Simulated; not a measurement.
# Ba on the K site in K₄BeP₂: how the atoms around it move

Ba on the K site in K₄BeP₂, a crystal with space group R3̄m: charge state +1, in a supercell of 28 atoms. The atoms were relaxed with PBEsol.

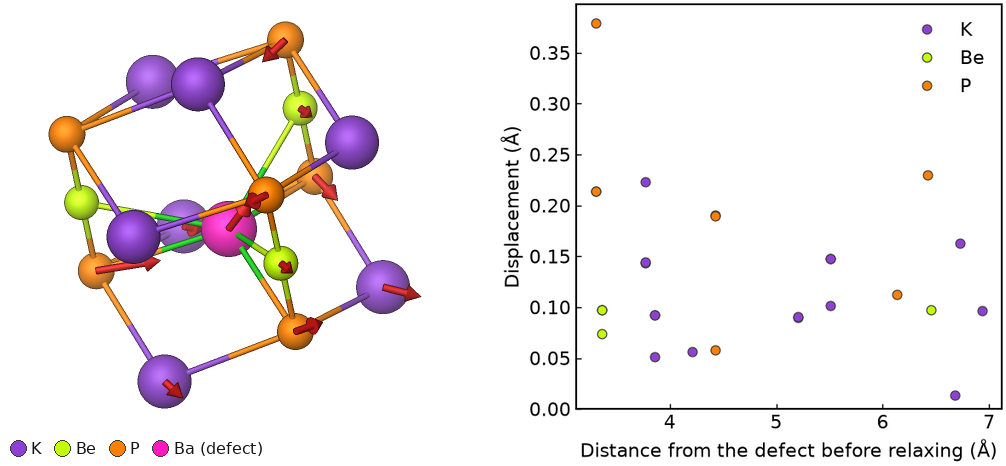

Left: the surroundings of the defect before relaxing, with arrows 4 times as long as the displacements. Right: how far each other atom moves.

The nearest neighbours of the Ba atom are three P and three Be. Some of them move toward it and others away: P from 3.30 Å to 3.14–3.25 Å; Be from 3.36 Å to 3.24–3.39 Å. Most of their motion is sideways. Ba itself leaves the site's centre by 0.25 Å. The largest displacement of another atom is 0.38 Å; beyond 4.5 Å, half the shortest distance between a defect and its periodic image, no atom moves by more than 0.23 Å.

Run time: 13 s on 4 threads of Arm Neoverse V2, shared host (relaxation of atoms, PBEsol, K15BaBe4P8, 28 atoms, charge +1, k-mesh 1×1×1, cutoff 420 eV).
